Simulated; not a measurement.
# Formation energy of V_S(2) in SrAl₂S₄

An S vacancy (V_S(2)) in SrAl₂S₄ (Cccm), in a supercell of 56 atoms, by PBEsol. The number in brackets tells inequivalent sites apart, in the order of the run's input. Formation energies are given with chemical potentials of the pure elements. For S this is the S-rich limit, where the defect costs the most; other conditions shift all charge states alike. Each straight piece belongs to one charge state, whose charge is the slope; dots mark the transition levels.

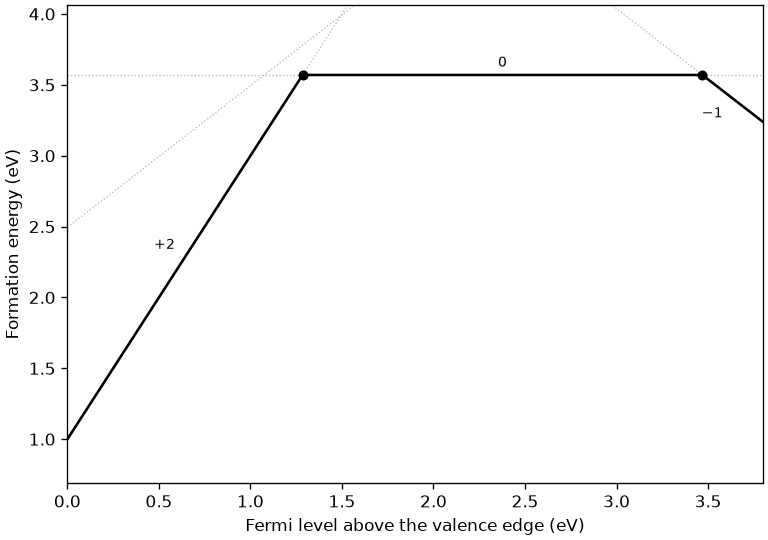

**Which charge state is the lowest with the Fermi level 2.3 eV above the valence edge, and what does the defect cost there?** 0, at 3.57 eV.

**Where is the level ε(0/−1)?** 3.47 eV above the valence edge, which is 0.33 eV below the conduction edge.

**Does it act as a donor or an acceptor when the Fermi level is in the middle of the gap?** Neither: it is neutral there.

Charge states from +2 to −1 were run. The corrections for finite cell size reach 0.37 eV. The gap of 3.80 eV is that of PBEsol, which is as a rule too small; with a hybrid functional levels can move by an eV or more too. The host's structure is taken as given; whether SrAl₂S₄ has it at room conditions isn't tested.

Values given without a source come from calculations.

Wall times in the study that this comes from, which may hold more runs than are used here, all on 4 threads of Arm Neoverse V1, shared host:

| run | level | formula | atoms | charge | k-mesh | cutoff | runs | wall time |
| --- | --- | --- | --- | --- | --- | --- | --- | --- |
| relaxation of atoms | PBEsol, spin-polarised | Sr8Al16S31 | 55 | -1 | 1×1×1 | 420 eV | 1 | 3.6 min |
| relaxation of atoms | PBEsol | Sr8Al16S31 | 55 | 0 | 1×1×1 | 420 eV | 1 | 70 s |
| relaxation of atoms | PBEsol, spin-polarised | Sr8Al16S31 | 55 | +1 | 1×1×1 | 420 eV | 1 | 2.5 min |
| relaxation of atoms | PBEsol | Sr8Al16S31 | 55 | +2 | 1×1×1 | 420 eV | 1 | 2 min |
| relaxation of atoms | PBEsol | SrAl2S4 | 28 | 0 | 1×1×2 | 420 eV | 1 | 9.9 s |
| SCF and bands | PBEsol | SrAl2S4 | 14 | 0 | 6×6×3 | 420 eV | 2 | 2.1 to 2.2 min each |
| SCF and fields at the nuclei, from a saved state | PBEsol, spin-polarised | Sr8Al16S31 | 55 | -1 | 2×2×2 | 420 eV | 1 | 3 min |
| SCF, from a saved state | PBEsol | Sr8Al16S31 | 55 | 0 | 2×2×2 | 420 eV | 4 | 75 to 90 s each |
| SCF and fields at the nuclei, from a saved state | PBEsol, spin-polarised | Sr8Al16S31 | 55 | +1 | 2×2×2 | 420 eV | 1 | 3.2 min |
| SCF, from a saved state | PBEsol | Sr8Al16S31 | 55 | +2 | 2×2×2 | 420 eV | 1 | 84 s |
| SCF | PBEsol | SrAl2S4 | 28 | 0 | 2×2×4 | 420 eV | 1 | 22 s |
| place-levels (post-processing) | PBEsol | Sr8Al16S31 | 55 | 0 | – | – | 1 | 0.51 s |

Each time is that of one step. Some steps read the files of earlier runs, which need not all be listed here.
